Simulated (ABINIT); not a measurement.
**Run report: CSO, G0W0 calculation (part 1 of 4)**

CSO (Cm, 3 atoms in the cell), computed with Kohn-Sham DFT of a periodic cell, PBEsol, PseudoDojo NC SR PBEsol v0.4.1 standard, G0W0, no spin polarisation (ABINIT 10.8.3).

The structure derives from a Materials Project entry.

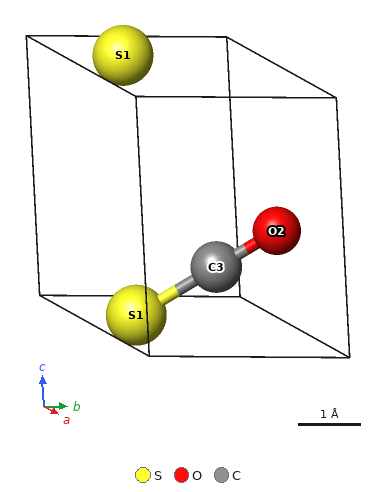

Fig. 1: The structure as given in the input (ball-and-stick view of the cell of the calculation, seen slightly off an axis; bonded neighbours outside the cell are drawn too; atoms are numbered from 1 in the order of the input). An atom can appear more than once, as a periodic image.

Input file
```
ndtset 4

pp_dirpath "./"
pseudos "S.upf, O.upf, C.upf"

acell 3*1.0
rprim
     4.9146409679    -6.8556637082     0.0000000000
     4.9146409679     6.8556637082     0.0000000000
    -1.7593161248     0.0000000000     7.8265331815
ntypat 3
znucl 16 8 6
natom 3
typat 1 2 3
chkprim 0
chksymtnons 0
tolsym 1.0e-6
xred
   0.3116820000   0.3116820000   0.9985050000
   0.7837420000   0.7837420000   0.4364290000
   0.5803870000   0.5803870000   0.2483450000

ecut 37.0

kptopt 1
ngkpt 4 4 4
nshiftk 1
shiftk 0.0 0.0 0.0
istwfk *1

ixc -116133

occopt 1

nstep 80
diemac 6.0

iomode 3
prteig 0
prtebands 0

nband1 8
tolvrs1 1.0e-12
prtden1 1
prtwf1 0

iscf2 -2
getden2 1
nband2 137
nbdbuf2 12
tolwfr2 1.0e-12
nstep2 120
prtden2 0

optdriver3 3
getwfk3 2
nband3 125
ecuteps3 6.5
ecutwfn3 22.0
inclvkb3 2
ppmodel3 1
gwcomp3 1
gwencomp3 2.0

optdriver4 4
getwfk4 2
nband4 125
ecuteps4 6.5
ecutsigx4 37.0
ecutwfn4 37.0
symsigma4 1
getscr4 3
ppmodel4 1
gw_qprange4 1
gwcomp4 1
gwencomp4 2.0
```

Launch command:
```bash
mpirun --bind-to none -np 4 abinit run.abi > log 2>&1
```

Output
```
.Version 10.8.3 of ABINIT
 DATASET    1 : space group Cm (#  8); Bravais mC (1-face-center monocl.)
================================================================================
 Values of the parameters that define the memory need for DATASET  1.
     intxc =       0    ionmov =       0      iscf =       7    lmnmax =       6
     lnmax =       6     mgfft =      48  mpssoang =       3    mqgrid =    3001
     natom =       3  nloc_mem =       1    nspden =       1   nspinor =       1
    nsppol =       1      nsym =       2    n1xccc =    2501    ntypat =       3
    occopt =       1   xclevel =       2
       mpw =        5697          nfft =      103680          nkpt =          24
================================================================================
================================================================================

 DATASET    2 : space group Cm (#  8); Bravais mC (1-face-center monocl.)
================================================================================
 Values of the parameters that define the memory need for DATASET  2.
     intxc =       0    ionmov =       0      iscf =      -2    lmnmax =       6
     lnmax =       6     mgfft =      48  mpssoang =       3    mqgrid =    3001
     natom =       3  nloc_mem =       1    nspden =       1   nspinor =       1
    nsppol =       1      nsym =       2    n1xccc =    2501    ntypat =       3
    occopt =       1   xclevel =       2
       mpw =        5697          nfft =      103680          nkpt =          24
================================================================================
================================================================================

 DATASET    3 : space group Cm (#  8); Bravais mC (1-face-center monocl.)
================================================================================
 Values of the parameters that define the memory need for DATASET  3.
     intxc =       0    ionmov =       0      iscf =       7    lmnmax =       6
     lnmax =       6     mgfft =      36  mpssoang =       3    mqgrid =    3001
     natom =       3  nloc_mem =       1    nspden =       1   nspinor =       1
    nsppol =       1      nsym =       2    n1xccc =    2501    ntypat =       3
    occopt =       1   xclevel =       2
       mpw =        2619          nfft =       46656          nkpt =          24
================================================================================
================================================================================

 DATASET    4 : space group Cm (#  8); Bravais mC (1-face-center monocl.)
================================================================================
 Values of the parameters that define the memory need for DATASET  4.
     intxc =       0    ionmov =       0      iscf =       7    lmnmax =       6
     lnmax =       6     mgfft =      48  mpssoang =       3    mqgrid =    3001
     natom =       3  nloc_mem =       1    nspden =       1   nspinor =       1
    nsppol =       1      nsym =       2    n1xccc =    2501    ntypat =       3
    occopt =       1   xclevel =       2
       mpw =        5697          nfft =      103680          nkpt =          24
================================================================================
================================================================================

--------------------------------------------------------------------------------
------------- Echo of variables that govern the present computation ------------
--------------------------------------------------------------------------------
 -outvars: echo values of preprocessed input variables --------
            acell      1.0000000000E+00  1.0000000000E+00  1.0000000000E+00 Bohr
              amu      3.20660000E+01  1.59994000E+01  1.20110000E+01
          chkprim           0
      chksymtnons           0
           diemac      6.00000000E+00
             ecut1     3.70000000E+01 Hartree
             ecut2     3.70000000E+01 Hartree
             ecut3     2.20000000E+01 Hartree
             ecut4     3.70000000E+01 Hartree
          ecuteps1     0.00000000E+00 Hartree
          ecuteps2     0.00000000E+00 Hartree
          ecuteps3     6.50000000E+00 Hartree
          ecuteps4     6.50000000E+00 Hartree
         ecutsigx1     0.00000000E+00 Hartree
         ecutsigx2     0.00000000E+00 Hartree
         ecutsigx3     0.00000000E+00 Hartree
         ecutsigx4     3.70000000E+01 Hartree
          ecutwfn1     0.00000000E+00 Hartree
          ecutwfn2     0.00000000E+00 Hartree
          ecutwfn3     2.20000000E+01 Hartree
          ecutwfn4     3.70000000E+01 Hartree
           getden1          0
           getden2          1
           getden3          0
           getden4          0
           getscr1          0
           getscr2          0
           getscr3          0
           getscr4          3
           getwfk1          0
           getwfk2          0
           getwfk3          2
           getwfk4          2
           gwcomp1          0
           gwcomp2          0
           gwcomp3          1
           gwcomp4          1
       gw_qprange1          0
       gw_qprange2          0
       gw_qprange3          0
       gw_qprange4          1
             iscf1          7
             iscf2         -2
             iscf3          7
             iscf4          7
              ixc     -116133
           jdtset        1    2    3    4
         kptrlatt        4    0    0      0    4    0      0    0    4
          kptrlen      3.20873345E+01
            natom           3
            nband1          8
            nband2        137
            nband3        125
            nband4        125
           nbdbuf1          0
           nbdbuf2         12
           nbdbuf3          0
           nbdbuf4          0
           ndtset           4
            ngfft1         48      48      45
            ngfft2         48      48      45
            ngfft3         36      36      36
            ngfft4         48      48      45
             nkpt          24
           npweps1          0
           npweps2          0
           npweps3        415
           npweps4        415
          npwsigx1          0
          npwsigx2          0
          npwsigx3          0
          npwsigx4       5657
            nstep1         80
            nstep2        120
            nstep3         80
            nstep4         80
             nsym           2
           ntypat           3
        optdriver1          0
        optdriver2          0
        optdriver3          3
        optdriver4          4
           prtden1          1
           prtden2          0
           prtden3          1
           prtden4          1
        prtebands           0
           prteig           0
            prtwf1          0
            prtwf2          1
            prtwf3          1
            prtwf4          1
            rprim      4.9146409679E+00 -6.8556637082E+00  0.0000000000E+00
                       4.9146409679E+00  6.8556637082E+00  0.0000000000E+00
                      -1.7593161248E+00  0.0000000000E+00  7.8265331815E+00
          spgroup           8
           tolsym      1.00000000E-06
           tolvrs1     1.00000000E-12
           tolvrs2     0.00000000E+00
           tolvrs3     0.00000000E+00
           tolvrs4     0.00000000E+00
           tolwfr1     0.00000000E+00
           tolwfr2     1.00000000E-12
           tolwfr3     0.00000000E+00
           tolwfr4     0.00000000E+00
            typat      1  2  3
           xangst      6.9159455818E-01 -1.2205183169E-17  4.1354312708E+00
                       3.6702696813E+00 -1.7605553044E-17  1.8075243831E+00
                       2.7876368007E+00  3.0953251266E-16  1.0285513632E+00
            xcart      1.3069243051E+00 -2.3064453505E-17  7.8148325144E+00
                       6.9358045059E+00 -3.3269673549E-17  3.4157260499E+00
                       5.2678700919E+00  5.8493167600E-16  1.9436803830E+00
             xred      3.1168200000E-01  3.1168200000E-01  9.9850500000E-01
                       7.8374200000E-01  7.8374200000E-01  4.3642900000E-01
                       5.8038700000E-01  5.8038700000E-01  2.4834500000E-01
            znucl       16.00000    8.00000    6.00000

================================================================================

 chkinp: Checking input parameters for consistency, jdtset=   1.

 chkinp: Checking input parameters for consistency, jdtset=   2.

 chkinp: Checking input parameters for consistency, jdtset=   3.

 chkinp: Checking input parameters for consistency, jdtset=   4.

================================================================================
== DATASET  1 ==================================================================

--- !DatasetInfo
iteration_state: {dtset: 1, }
dimensions: {natom: 3, nkpt: 24, mband: 8, nsppol: 1, nspinor: 1, nspden: 1, mpw: 5697, }
cutoff_energies: {ecut:  37.0, pawecutdg:  -1.0, }
electrons: {nelect:   1.60000000E+01, charge:   0.00000000E+00, occopt:   1.00000000E+00, tsmear:   1.00000000E-02, }
meta: {optdriver: 0, ionmov: 0, optcell: 0, iscf: 7, paral_kgb: 0, }
...

 Real(R)+Recip(G) space primitive vectors, cartesian coordinates (Bohr,Bohr^-1):
 R(1)=  4.9146410 -6.8556637  0.0000000  G(1)=  0.1017368 -0.0729324  0.0228693
 R(2)=  4.9146410  6.8556637  0.0000000  G(2)=  0.1017368  0.0729324  0.0228693
 R(3)= -1.7593161  0.0000000  7.8265332  G(3)=  0.0000000  0.0000000  0.1277705
 Unit cell volume ucvol=  5.2740073E+02 bohr^3
 Angles (23,13,12)=  9.73413263E+01  9.73413263E+01  1.08728558E+02 degrees

 getcut: wavevector=  0.0000  0.0000  0.0000  ngfft=  48  48  45
         ecut(hartree)=     37.000   => boxcut(ratio)=   2.00316

--- Pseudopotential description ------------------------------------------------
- pspini: atom type   1  psp file is ./S.upf
  16.00000   6.00000  180301                  znucl, zion, pspdat
12 -116133 2 -1 1146                          pspcod,pspxc,lmax,lloc,mmax
     nproj     2     2     2

- pspini: atom type   2  psp file is ./O.upf
   8.00000   6.00000  180301                  znucl, zion, pspdat
12 -116133 2 -1 936                           pspcod,pspxc,lmax,lloc,mmax
     nproj     2     2     1

- pspini: atom type   3  psp file is ./C.upf
   6.00000   4.00000  180301                  znucl, zion, pspdat
12 -116133 1 -1 1248                          pspcod,pspxc,lmax,lloc,mmax
     nproj     2     2     0

   3.08745608E+02                                ecore*ucvol(ha*bohr**3)
--------------------------------------------------------------------------------

================================================================================

--- !BeginCycle
iteration_state: {dtset: 1, }
solver: {iscf: 7, nstep: 80, nline: 4, wfoptalg: 0, }
tolerances: {tolvrs: 1.00E-12, }
...

     iter   Etot(hartree)      deltaE(h)  residm     vres2
 ETOT  1  -33.329922273343    -3.333E+01 1.044E-01 1.670E+02
 ETOT  2  -33.440049049290    -1.101E-01 5.860E-04 2.375E+02
 ETOT  3  -33.472919330650    -3.287E-02 7.658E-04 1.132E+01
 ETOT  4  -33.472213603182     7.057E-04 1.370E-04 1.957E+01
 ETOT  5  -33.475225017215    -3.011E-03 1.020E-04 2.078E+00
 ETOT  6  -33.475539893701    -3.149E-04 1.166E-05 9.709E-02
 ETOT  7  -33.475554969632    -1.508E-05 2.158E-07 1.554E-02
 ETOT  8  -33.475557571974    -2.602E-06 4.969E-08 2.235E-04
 ETOT  9  -33.475557595957    -2.398E-08 1.148E-09 3.095E-05
 ETOT 10  -33.475557599312    -3.355E-09 1.129E-10 3.236E-06
 ETOT 11  -33.475557599678    -3.650E-10 1.084E-11 1.285E-07
 ETOT 12  -33.475557599690    -1.262E-11 2.635E-13 1.024E-08
 ETOT 13  -33.475557599691    -3.766E-13 4.887E-14 1.543E-09
 ETOT 14  -33.475557599693    -2.011E-12 4.130E-15 1.278E-10
 ETOT 15  -33.475557599690     2.245E-12 4.368E-16 1.452E-11
 ETOT 16  -33.475557599691    -7.034E-13 2.174E-17 2.747E-12
 ETOT 17  -33.475557599691    -1.563E-13 4.372E-18 3.835E-13

 At SCF step   17       vres2   =  3.83E-13 < tolvrs=  1.00E-12 =>converged.

 Cartesian components of stress tensor (hartree/bohr^3)
  sigma(1 1)=  4.10160985E-05  sigma(3 2)=  0.00000000E+00
  sigma(2 2)=  1.25401000E-05  sigma(3 1)=  3.47607164E-05
  sigma(3 3)=  3.83335726E-05  sigma(2 1)=  0.00000000E+00

--- !ResultsGS
iteration_state: {dtset: 1, }
comment   : Summary of ground state results
lattice_vectors:
- [  4.9146410,  -6.8556637,   0.0000000, ]
- [  4.9146410,   6.8556637,   0.0000000, ]
- [ -1.7593161,   0.0000000,   7.8265332, ]
lattice_lengths: [   8.43527,    8.43527,    8.02183, ]
lattice_angles: [ 97.341,  97.341, 108.729, ] # degrees, (23, 13, 12)
lattice_volume:   5.2740073E+02
convergence: {deltae: -1.563E-13, res2:  3.835E-13, residm:  4.372E-18, diffor: null, }
etotal    :  -3.34755576E+01
entropy   :   0.00000000E+00
fermie    :  -1.06699529E-01
cartesian_stress_tensor: # hartree/bohr^3
- [  4.10160985E-05,   0.00000000E+00,   3.47607164E-05, ]
- [  0.00000000E+00,   1.25401000E-05,   0.00000000E+00, ]
- [  3.47607164E-05,   0.00000000E+00,   3.83335726E-05, ]
pressure_GPa:  -9.0116E-01
xred      :
- [  3.1168E-01,   3.1168E-01,   9.9850E-01,  S]
- [  7.8374E-01,   7.8374E-01,   4.3643E-01,  O]
- [  5.8039E-01,   5.8039E-01,   2.4835E-01,  C]
cartesian_forces: # hartree/bohr
- [ -1.38080811E-03,   1.82231070E-19,  -1.29785929E-03, ]
- [ -1.43788577E-02,  -1.21406968E-19,  -1.24242716E-02, ]
- [  1.57596658E-02,  -6.08241013E-20,   1.37221309E-02, ]
force_length_stats: {min:   1.89501181E-03, max:   2.08965055E-02, mean:   1.39315063E-02, }
...

 Integrated electronic density in atomic spheres:
 ------------------------------------------------
 Atom  Sphere_radius  Integrated_density
    1        2.00000          4.03656346
    2        2.00000          6.51074751
    3        2.00000          5.06641258
================================================================================

 ----iterations are completed or convergence reached----

 Mean square residual over all n,k,spin=   26.260E-19; max=  43.717E-19
 reduced coordinates (array xred) for    3 atoms
       0.311682000000      0.311682000000      0.998505000000
       0.783742000000      0.783742000000      0.436429000000
       0.580387000000      0.580387000000      0.248345000000
 rms dE/dt=  6.1156E-02; max dE/dt=  7.1892E-02; dE/dt below (all hartree)
    1       0.006759831008      0.006759831008      0.007678884958
    2       0.070640577878      0.070640577878      0.071892442223
    3      -0.077479444174     -0.077479444174     -0.079720054736

 cartesian coordinates (angstrom) at end:
    1      0.69159455817587    -0.00000000000000     4.13543127083539
    2      3.67026968130931    -0.00000000000000     1.80752438305208
    3      2.78763680071848     0.00000000000000     1.02855136324366

 cartesian forces (hartree/bohr) at end:
    1     -0.00138080810955     0.00000000000000    -0.00129785928790
    2     -0.01437885766951    -0.00000000000000    -0.01242427163778
    3      0.01575966577906    -0.00000000000000     0.01372213092568
 frms,max,avg= 9.4361544E-03 1.5759666E-02   5.361E-06  0.000E+00  7.539E-06 h/b

 cartesian forces (eV/Angstrom) at end:
    1     -0.07100400782939     0.00000000000000    -0.06673860792218
    2     -0.73939058981521    -0.00000000000000    -0.63888173493557
    3      0.81039459764460    -0.00000000000000     0.70562034285776
 frms,max,avg= 4.8522657E-01 8.1039460E-01   2.756E-04  0.000E+00  3.877E-04 e/A
 length scales=  1.000000000000  1.000000000000  1.000000000000 bohr
              =  0.529177210544  0.529177210544  0.529177210544 angstroms
 Fermi (or HOMO) energy (hartree) =  -0.10670   Average Vxc (hartree)=  -0.24678
 Eigenvalues (hartree) for nkpt=  24  k points:
 kpt#   1, nband=  8, wtk=  0.01563, kpt=  0.0000  0.0000  0.0000 (reduced coord)
  -0.87910   -0.59623   -0.34369   -0.26024   -0.25776   -0.25304   -0.11318   -0.10905
 prteigrs : prtvol=0 or 1, do not print more k-points.

--- !EnergyTerms
iteration_state     : {dtset: 1, }
comment             : Components of total free energy in Hartree
kinetic             :  1.86998199737266E+01
hartree             :  1.33284309819315E+01
xc                  : -9.22475387319283E+00
Ewald energy        : -1.56141356546888E+01
psp_core            :  5.85409894799521E-01
local_psp           : -4.00223394544399E+01
non_local_psp       : -1.22798946782717E+00
total_energy        : -3.34755575996911E+01
total_energy_eV     : -9.10916327644780E+02
band_energy         : -5.66979504553946E+00
...

 Cartesian components of stress tensor (hartree/bohr^3)
  sigma(1 1)=  4.10160985E-05  sigma(3 2)=  0.00000000E+00
  sigma(2 2)=  1.25401000E-05  sigma(3 1)=  3.47607164E-05
  sigma(3 3)=  3.83335726E-05  sigma(2 1)=  0.00000000E+00

-Cartesian components of stress tensor (GPa)         [Pressure= -9.0116E-01 GPa]
- sigma(1 1)=  1.20673528E+00  sigma(3 2)=  0.00000000E+00
- sigma(2 2)=  3.68942480E-01  sigma(3 1)=  1.02269559E+00
- sigma(3 3)=  1.12781264E+00  sigma(2 1)=  0.00000000E+00
```

Timing: a run of the ABINIT calculation behind this (3 atoms in its input) needed 19 min (wall time) on 4 MPI ranks of Intel Xeon 6975P-C (Granite Rapids). The host was shared, so the time is rough.
